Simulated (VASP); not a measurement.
# Relaxation around Mg on the Ti site in Mg₂TiO₄

Mg on the Ti site in Mg₂TiO₄, a crystal with space group Imma: neutral, in a supercell of 56 atoms. The atoms were relaxed with PBEsol in VASP.

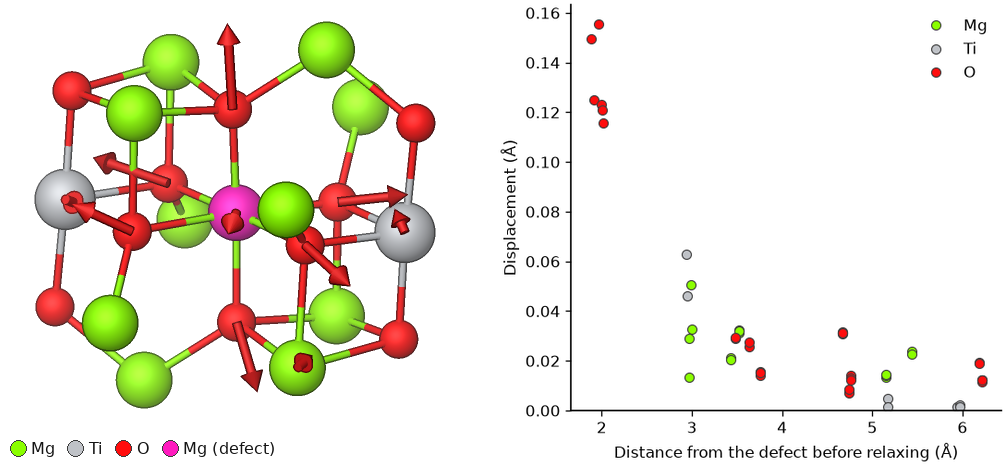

Left: the surroundings of the defect before relaxing, with arrows 10 times as long as the displacements. Right: how far each other atom moves.

The nearest neighbours of the Mg atom are six O. Their distance from it grows from 1.96 to 2.08 Å on average. The largest displacement of another atom is 0.16 Å; beyond 4.2 Å, half the shortest distance between a defect and its periodic image, no atom moves by more than 0.04 Å.

Measured cost: 5.4 min on 4 MPI ranks of Intel Xeon 6975P-C (Granite Rapids), shared host (VASP, relaxation of atoms, PBEsol, Mg17Ti7O32, 56 atoms, k-mesh 2×2×2, cutoff 400 eV).
